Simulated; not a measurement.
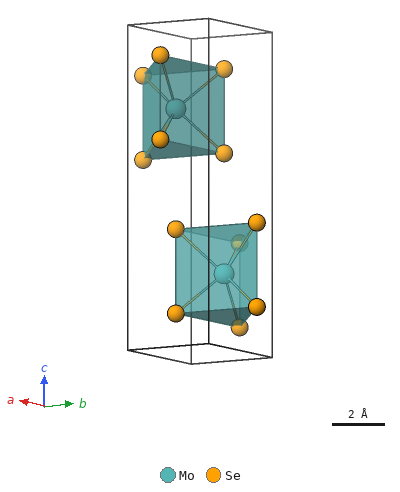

*The structure (polyhedral view of the cell of the calculation, seen at an oblique angle; polyhedra are completed across the faces of the cell).*

Dielectric-response calculation of MoSe₂

MoSe₂ (P6₃/mmc, 6 atoms in the cell), computed with DFT PBE+D3(BJ), scalar-relativistic, plane waves, PAW, spin-polarised.

The structure derives from an entry of the Crystallography Open Database.

Input:
```yaml
crystal:
  lattice:
    - [3.2863910638, 0.0, 0.0]
    - [-1.6431955319, 2.8460981481, 0.0]
    - [0.0, 0.0, 12.9126341366]
  atoms:
    - { symbol: Mo, position: [0.3333333333, 0.6666666667, 0.25], spin: 0.05 }
    - { symbol: Mo, position: [0.6666666667, 0.3333333333, 0.75], spin: 0.05 }
    - { symbol: Se, position: [0.3333333333, 0.6666666667, 0.6203775468] }
    - { symbol: Se, position: [0.6666666667, 0.3333333333, 0.1203775468] }
    - { symbol: Se, position: [0.3333333333, 0.6666666667, 0.8796224532] }
    - { symbol: Se, position: [0.6666666667, 0.3333333333, 0.3796224532] }
basis:
  ecutwfc: 420
  ecutrho_ratio: 4
kpoints:
  mp_grid: { grid: [8, 8, 2] }
hamiltonian:
  xc: pbe
  dispersion: d3bj
scf:
  occupations: { method: gaussian, width: 0.05 }
  lower_state_search: "off"
output:
  forces: true
  stress: false
  eigenvalues: true
  populations: true
magnetization:
  spin_polarized: true
dielectric:
  field_mesh: kpoints
checkpoint:
  read: start.run
  write: ck
  compress: false
  write_wavefunctions: false
  write_every: 100000
```

Machine: 4 threads of Intel Xeon (Granite Rapids), 128 GiB of memory available, shared host.

Launch command:
```bash
dft run input.yaml --threads 4 --pin off --max-ram 10240MiB --backend cpu --events-out ev --progress --plain --runs-dir out
```

Log:
```
Warning: checkpoint.read: spin seed differs: saved 2f3c6b069829…, current b88ea0f05a6e…; the loaded state replaces the seed-built initial guess (but the starting_ns of a DFT+U solve that opens without the state's occupation matrices), so the run may converge into the producing seed's basin, or, where the symmetry group that follows from this deck's starting moments and starting_ns does not hold the saved magnetisation, lose that magnetisation at its first build. Where atoms have moved since the state was saved, this difference can also decide whether moments are moved with them. A self-consistent run of this deck without the state starts from its starting moments and, under a DFT+U term, its starting_ns
Engine: dft, x86_64-unknown-linux-gnu
Pseudopotentials: kind: paw
Pseudopotential: Mo, paw, valence charge 14, recommended cutoff 420 eV (normal), Mo.paw
Pseudopotential: Se, paw, valence charge 16, recommended cutoff 420 eV (normal), Se.paw
Functional definition: PBE
  parameter kappa = 0.804
  parameter beta = 0.06672455060314922
  exchange = pbe_x(kappa = kappa, mu = beta*pi^2/3)
  correlation = pbe_c(beta = beta)
Crystal: 6 atoms, lattice volume = 120.777 Å³
Basis set: ecut = 420 eV, 2395 PW (Γ), exchange–correlation on 48×48×180 points (8 copies of the dense FFT grid, shifted against one another)
Bands: 56, of which v1, the nominal top of the filled ones, is band 46 counted from 1 (45 counted from 0)
Symmetry: 24 space group operations
k-points: 42 of 128 (irreducible under 2 space group operations, time reversal used)
Non-local potential: Mo, projectors of the file, l = 0: 3, l = 1: 2, l = 2: 2, l = 3: 1
Non-local potential: Se, projectors of the file, l = 0: 2, l = 1: 2, l = 2: 3, l = 3: 1
PAW form: soft (Blöchl's): semilocal exchange-correlation on the pseudo side does not see the compensation charge
PAW one-centre angular grid: Mo, 590 points (default); XC on 64 Gauss nodes
PAW one-centre angular grid: Se, 590 points (default); XC on 64 Gauss nodes
Initial density: read from a saved state, or passed on in memory by an earlier SCF of this step, an earlier step, the calling program or the single point that the run made first
Starting moments: Σ|m| = 0.1 μB on 2 of 6 sites; this step starts from the density that it was given
Initial wavefunctions: pseudopotential atomic-orbital guess
Functional: x = pbe(κ = 0.804, μ = 0.2195149727645171), c = pbe(β = 0.06672455060314922)
iter 1 solved again at ethr=6.69e-8 eV; its pass at ethr=3.10e-3 eV (dr2=6.15e-5 eV) is discarded
SCF iter   1: F=—  HF=-31795.166702 eV  |F-HF|=—  |Δ(HF+E_count)|=         —  Δρ=2.27e-7 (↑2.26e-7 ↓2.27e-7)  dr2=8.25e-10  dr2_m=4.01e-15  M=0.000 μB ∫|m|=0.000 μB  β_m=0.30  ethr=6.69e-8  ⟨swp⟩=3.8  Hψ=29492  notcnv=0
eigensolver tolerance schedule: the retry pair's looser diagonalisation over-reported the residual by 74582.46 of it (diagonalisation noise at an unbounded share of the residual, at the tolerance the schedule requests for it); recorded, not acted on — ethr = c·dr2/N_el stays at c = 1.0e-1
preconditioner: auto → Resta (q_TF=auto, 2.607 Å⁻¹)  ε∞=6.6  [insulator: Δε(μ)=0.913 eV  Ē_g=8.592 eV  σ=0.050 eV  W_gap=1.00  n_scr=40 (ndim 8)  ℏωp=20.3 eV  f_vac=0.040  D(μ)=0.00/eV (n_scr^D=0)  ε∞_Penn≈6.6]
spin=Collinear: Resta preconditioning applied to the charge; magnetization (m = ρ↑ − ρ↓) channel mixes plain (no charge-response kernel on spin).
SCF iter   2: F=—  HF=-31795.166702 eV  |F-HF|=—  |Δ(HF+E_count)|=   6.71e-7  Δρ=8.34e-8 (↑8.34e-8 ↓8.31e-8)  dr2=4.80e-11  dr2_m=4.79e-16  M=0.000 μB ∫|m|=0.000 μB  β_m=0.28  ethr=1.00e-12  ⟨swp⟩=5.0  Hψ=26592  notcnv=0
SCF iter   3: F=-31795.166702 eV  HF=-31795.166702 eV  |F-HF|=2.91e-11  |Δ(HF+E_count)|=    0.00e0  Δρ=5.73e-8 (↑5.73e-8 ↓5.71e-8)  dr2=2.74e-11  dr2_m=3.12e-16  M=0.000 μB ∫|m|=0.000 μB  ethr=1.00e-12  ⟨swp⟩=1.9  Hψ=10034  notcnv=0
WARN: the starting moments were not kept: the SCF closed with an absolute magnetisation of 2.9e-8 μB, where they sum to 0.1 μB in size (2 sites). That is at most 0.1 of that sum. Measured as dr2_m measures the in/out step, that magnetisation stands 4.9e-17 eV from none, at or under the dr2_threshold of 1.0e-10 eV: it is no larger than a step whose dr2_m would equal this threshold. The system may hold no moment; this SCF shows only that its start led to no more than that. This SCF took its magnetisation from a saved state (the deck's checkpoint.read, a session's seed or a resume), or from the single point or search that the run made first, and not from the starting moments. Where the run's atoms have moved since that state, how it is taken is a key of its own (checkpoint.density_extrapolation: follow_atoms, where typed, takes the whole of its magnetisation to them with its atoms, but for some exceptions; the density_extrapolation keyword of a session's seed is the same key). To be rid of a resumed run's state, run its deck in a fresh run directory. To be rid of the state of a single point that the run made first, give starting moments in the input or, where a deck that gives them still makes one, type scf.lower_state_search: off. To try another start, run it without that state.
SCF 1 converged in 3 iterations: F = -31795.166702 eV  dr2 = 2.74e-11
  greatest PAW one-centre occupation: 1.000 electrons in one spin orbital (limit 2), on the Se atom at site 4 (counted from 0), in its partial waves of l = 2
NSCF: frozen V_eff on 2 k-points
DFPT response loops at Γ: preconditioner auto → Resta (q_TF=auto, 2.607 Å⁻¹)  ε∞=8.1 (no band partly filled); β = 1.00, the filter's whole step (`scf.mixing.beta` (0.30) is not read by the response loops at its default; to damp them type it under 1.00, their step now; it binds the ground state too); Broyden in place of MSR1
WARN: field response: the 8×8×2 k-mesh looks too coarse for the field response at k = (0.1250, 0.1250, 0.0000) (spin ↓), direct gap 2.051 eV: take ε∞, Z* and everything formed from them as unconverged in the mesh. The response there varies over an interband length of 2.02 Å as this mesh's differences read it, which a coarse mesh reads short; the mesh's real-space period, 25.8 Å, is under 14 times that, 28.2 Å: field_mesh: auto, beside no phonons.dynamical_quadrupoles, solves it inside a basis that this mesh spans and, under method: fd, where it gets none, on a denser mesh; else type a denser kpoints.mp_grid, and compare
SCF converged after 3 iterations
Magnetization: 0.0000 μB (46.0000 up, 46.0000 down)
Absolute magnetization: 0.0000 μB (∫|ρ↑−ρ↓|, with the PAW one-centre terms)
Spin contamination: 0.0000 ħ² per cell (⟨S²⟩ above its minimum at these occupations)
Per-site moments (μB) at R_I (Å): [(5.230524298331192e-9, 1.043683620347477), (5.2305243355867314e-9, 1.0436836203474769), (-1.3379333169509217e-9, 1.0436836203474769), (-1.3379334112969026e-9, 1.043683620347477), (-1.3379331654262808e-9, 1.0436836203474769), (-1.337933376489433e-9, 1.043683620347477)]
Free energy (F): -31795.166702 eV
Harris-Foulkes:  -31795.166702 eV  (|F-HF|=2.91e-11)
Internal energy: -31795.166702 eV  (E = F + TS)
E sigma→0 (E₀):  -31795.166702 eV
Fermi energy:    12.905614 eV
--- Per-component energies (eV) ---
  E_band       = -1623.872651
  E_kinetic    = 1359.690878
  E_local      = -11729.159038  (includes V_loc(G=0)·N_el)
  E_nonlocal   = -2095.754295
  E_hartree    = 5554.180572
  E_xc         = -786.133766
  E_vxc        = -853.964155  (∫ρ·V_xc dr)
  E_paw        = -14048.327312  (= ΣΔE_a)
  E_vpaw       = 586.955348  (= ΣTr[D̂ρ^β])
  E_aug_tail   = -0.002264  (compensation charges beyond the density's cutoff)
  E_ewald      = -10046.843030
  E_disp       = -2.818447  (pairwise vdW)
  E_smearing   = -0.000000  (= −TS)
  E_closure    = 0.000000  (closes the sum)
  Σ components = -31795.166702   (vs F -31795.166702, Δ=0.00e0)
--- Forces (eV/Å), atoms counted from 1 ---
  atom   1  Mo     0.00000000    -0.00000000     0.00000000
  atom   2  Mo    -0.00000000     0.00000000     0.00000000
  atom   3  Se    -0.00000000     0.00000000     0.00728031
  atom   4  Se    -0.00000000     0.00000000     0.00728031
  atom   5  Se    -0.00000000     0.00000000    -0.00728031
  atom   6  Se     0.00000000     0.00000000    -0.00728031
  max |Σ_I F_I| component: 2.31e-18 eV/Å
--- Band table (eV; the first three rows and the last of 84) ---
  k-point 0 ↑: bands = ["-48.7082", "-48.7082", "-35.3034", "-35.3034", "-35.3034", "-35.3034", "-35.3031", "-35.3031", "-35.3030", "-35.3030", "-35.2673", "-35.2673", "-35.2669", "-35.2669", "-35.2663", "-35.2663", "-35.2660", "-35.2660", "-35.2532", "-35.2529", "-35.2512", "-35.2509", "-22.8694", "-22.8694", "-22.6757", "-22.6757", "-22.6757", "-22.6757", "-2.3645", "-2.0543", "-1.4464", "-0.9869", "6.0040", "7.1778", "9.0461", "9.9806", "9.9806", "9.9977", "9.9977", "10.9568", "10.9568", "11.0072", "11.0072", "11.3460", "11.6849", "12.4526", "14.9524", "14.9524", "15.0261", "15.0261", "15.1084", "15.1084", "15.3197", "15.3197", "17.7816", "18.3155"]
  k-point 1 ↑: bands = ["-48.7082", "-48.7082", "-35.3034", "-35.3034", "-35.3034", "-35.3034", "-35.3030", "-35.3030", "-35.3030", "-35.3030", "-35.2671", "-35.2671", "-35.2671", "-35.2671", "-35.2662", "-35.2662", "-35.2662", "-35.2662", "-35.2531", "-35.2531", "-35.2510", "-35.2510", "-22.8694", "-22.8694", "-22.6757", "-22.6757", "-22.6757", "-22.6757", "-2.2418", "-2.2418", "-1.1863", "-1.1863", "6.4707", "6.4707", "9.9889", "9.9889", "9.9889", "9.9889", "10.0987", "10.0987", "10.9821", "10.9821", "10.9821", "10.9821", "12.2764", "12.2764", "14.9700", "14.9700", "14.9700", "14.9700", "15.2330", "15.2330", "15.2330", "15.2330", "18.0870", "18.0870"]
  k-point 2 ↑: bands = ["-48.7046", "-48.7046", "-35.3033", "-35.3032", "-35.3031", "-35.3031", "-35.3027", "-35.3027", "-35.3024", "-35.3024", "-35.2674", "-35.2673", "-35.2670", "-35.2670", "-35.2667", "-35.2664", "-35.2664", "-35.2661", "-35.2529", "-35.2526", "-35.2508", "-35.2506", "-22.8607", "-22.8607", "-22.7155", "-22.7155", "-22.6847", "-22.6847", "-2.1477", "-1.8431", "-1.3144", "-0.8800", "6.2662", "7.4325", "8.8107", "9.4332", "9.4819", "10.1808", "10.1858", "10.2183", "10.6171", "10.6813", "10.9456", "11.3852", "11.8271", "12.0891", "14.4124", "14.5304", "14.6955", "14.7332", "14.7772", "15.0402", "15.2018", "15.3667", "18.8011", "19.2944"]
  k-point 41 ↓: bands = ["-48.6840", "-48.6840", "-35.3023", "-35.3023", "-35.3016", "-35.3016", "-35.2998", "-35.2998", "-35.2998", "-35.2998", "-35.2685", "-35.2685", "-35.2680", "-35.2680", "-35.2670", "-35.2670", "-35.2669", "-35.2669", "-35.2510", "-35.2510", "-35.2488", "-35.2488", "-22.8935", "-22.8935", "-22.8099", "-22.8099", "-22.7876", "-22.7876", "-0.4461", "-0.4461", "-0.1930", "-0.1930", "7.0650", "7.0650", "7.4203", "7.4203", "8.3025", "8.3025", "9.0272", "9.0272", "9.3273", "9.3273", "10.3620", "10.3620", "11.6728", "11.6728", "13.9031", "13.9031", "14.4587", "14.4587", "14.9148", "14.9148", "16.2953", "16.2953", "19.0719", "19.0719"]
--- Dielectric response (ions clamped): 2 representative field directions + reference, on 42 of 128 k-points (Σ response iterations 22) ---
  k mesh reduced under 2 symmetry operations, with k and −k counted as one. Each operation leaves every solved perturbation unchanged. A smaller set is not considered because the run solves the response to a homogeneous field
  ε∞ (high-frequency dielectric tensor):
       16.630554     0.000000     0.000000
       -0.000000    16.630554     0.000000
        0.000000     0.000000     8.142087
  Born effective charges Z* (e; rows j = field, columns β = displacement):
    site 0:
        -1.78484    0.00000   -0.00000
        -0.00000   -1.78484    0.00000
        -0.00000   -0.00000   -0.99227
    site 1:
        -1.78484    0.00000   -0.00000
        -0.00000   -1.78484    0.00000
        -0.00000   -0.00000   -0.99227
    site 2:
         0.89242   -0.00000    0.00000
         0.00000    0.89242    0.00000
        -0.00000    0.00000    0.49613
    site 3:
         0.89242   -0.00000    0.00000
         0.00000    0.89242   -0.00000
         0.00000   -0.00000    0.49613
    site 4:
         0.89242   -0.00000   -0.00000
         0.00000    0.89242   -0.00000
         0.00000   -0.00000    0.49613
    site 5:
         0.89242   -0.00000    0.00000
         0.00000    0.89242    0.00000
        -0.00000    0.00000    0.49613
  Z* charge neutrality: 1.571e-6 e pre-enforcement
  k-mesh period / interband length: 25.8 Å / 2.02 Å = 12.81 at k = (0.1250, 0.1250, 0.0000) (spin ↓), direct gap 2.051 eV — UNDER 14: by this measure the k-mesh is too coarse for the response
--- Löwdin populations: 6 sites ---
  site symbol       q [e]    m [muB]
     0     Mo     13.7649     0.0000
     1     Mo     13.7649     0.0000
     2     Se     16.0338    -0.0000
     3     Se     16.0338    -0.0000
     4     Se     16.0338    -0.0000
     5     Se     16.0338    -0.0000
  spilling = 0.003640 (of n_electrons = 92.000000)
```

Results in brief:

| quantity | value |
| --- | --- |
| outcome | converged |
| space group (tolerance 0.01 Å) | P6₃/mmc (194) |
| electrons treated | 92 |
| free energy | −31795.1667 eV |
| Fermi energy | 12.906 eV |
| gap on the k-point mesh | 0.91 eV |
| net moment of the cell | 0.00 μB |
| integrated absolute moment | 0.00 μB |
| largest force (length of the vector) | 0.007 eV/Å |
| ε∞ (xx, yy, zz) | 16.63, 16.63, 8.14 |
| Born charges (mean of the diagonal) | Mo1, Mo2 (−1.52 e); all 4 Se atoms (0.76 e) |
| wall time | 54 s (CPU time 3.4 min) |
| peak memory | 1.9 GiB |

Remarks:

Warnings of the run: the k-point mesh is coarse for the field response; some starting moments were not kept; the state was not tested for a lower one.
